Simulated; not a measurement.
**GaN: density, localisation and related maps**

Input

```
crystal:
  lattice:
    - [0.0, 2.135235, 2.135235]
    - [2.135235, 0.0, 2.135235]
    - [2.135235, 2.135235, 0.0]
  atoms:
    - { symbol: Ga, position: [0.0, 0.0, 0.0] }
    - { symbol: "N", position: [0.5, 0.5, 0.5] }
hamiltonian:
  xc: pbe
  pseudopotentials: { kind: paw }
kpoints:
  mp_grid: { grid: [11, 11, 11] }
scf:
  occupations: { method: gaussian, width: 0.028 }
output:
  forces: true
  stress: true
  eigenvalues: true
  write_density: true
  write_potential: true
  elf: true
  volumetric_format: npy
```

Run with:

```sh
dft run input.yaml --threads 2 --pin off --max-ram 5632MiB --backend cpu --events-out ev --progress --plain --runs-dir out
```

Below, planes, directions and counts refer to the conventional cell (a = 4.27 Å, b = 4.27 Å, c = 4.27 Å, α = 90.00°, β = 90.00°, γ = 90.00°).

Space group Fm-3m; a structure from a database of computed crystals, not necessarily the ambient phase.

Level of theory: Kohn-Sham DFT of a periodic cell, PBE, built-in PAW.

The density is the valence pseudo-density of a PAW calculation; it isn't the true density close to the nuclei.

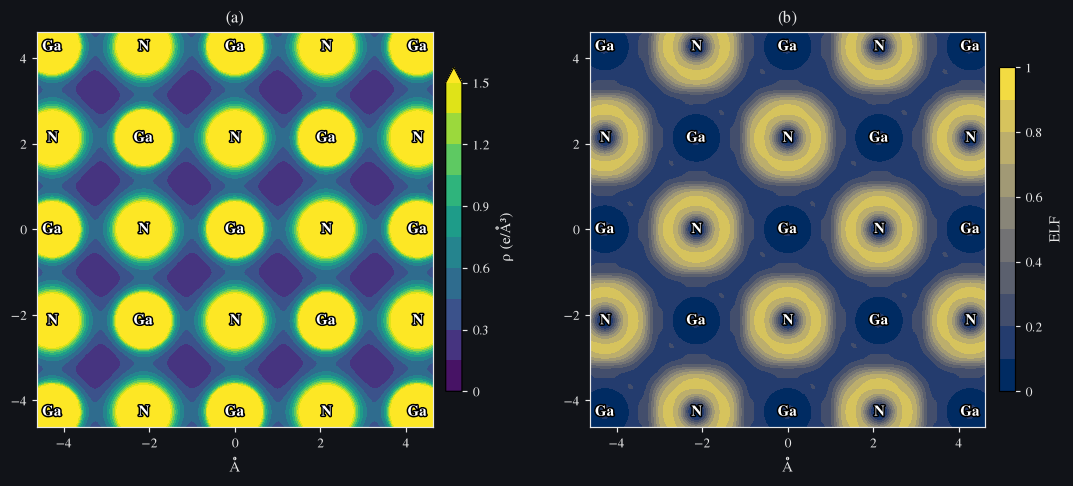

Figure 1. (a) valence electron density; (b) electron localisation function on the (001) plane of the conventional cell.

**What do the fields say about this system?**

The section cuts through Ga and N sites.
Ga–N (2.14 Å): ρ is about 0.5 e/Å³ halfway; the ELF peaks at about 0.85 in the valence shell of N, 0.7 Å from its nucleus, and is about 0.35 at the midpoint.
Between the atoms the lowest density in this plane is 0.16 e/Å³.

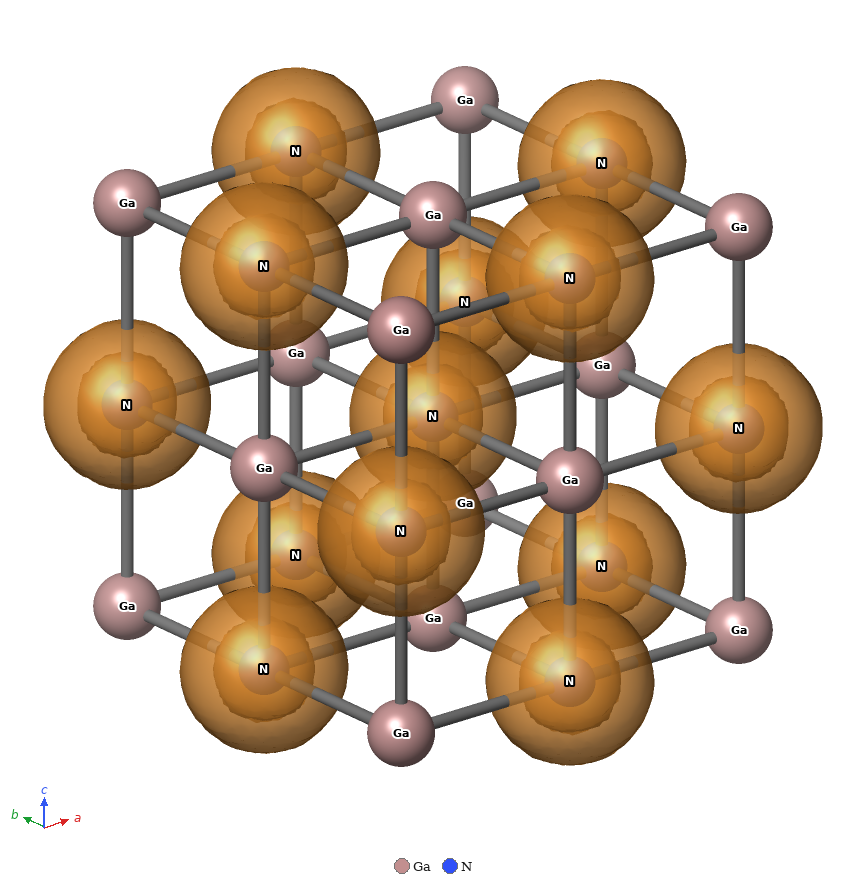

Figure 2. Isosurface of the electron localisation function at 0.75 (orange), seen at an oblique angle. Core shells and regions of very low density are left out. Sticks mark near contacts.

**Describe the localisation domains.**

The ELF exceeds this value in four regions wrapped around N (the valence shell of each), counted in one cell of 8 atoms. Regions shared between cells count once.

**Does the calculation give a band gap?**

It is gapped, with a Kohn–Sham gap of 0.55 eV on the k-point mesh, an upper bound to the gap of this method.

The PBE single point behind this (2 atoms in its input) took 0.81 s of wall time on 2 threads of Arm Neoverse V2, with a peak memory of 0.28 GiB. The host was shared with other jobs. The program was a development build.
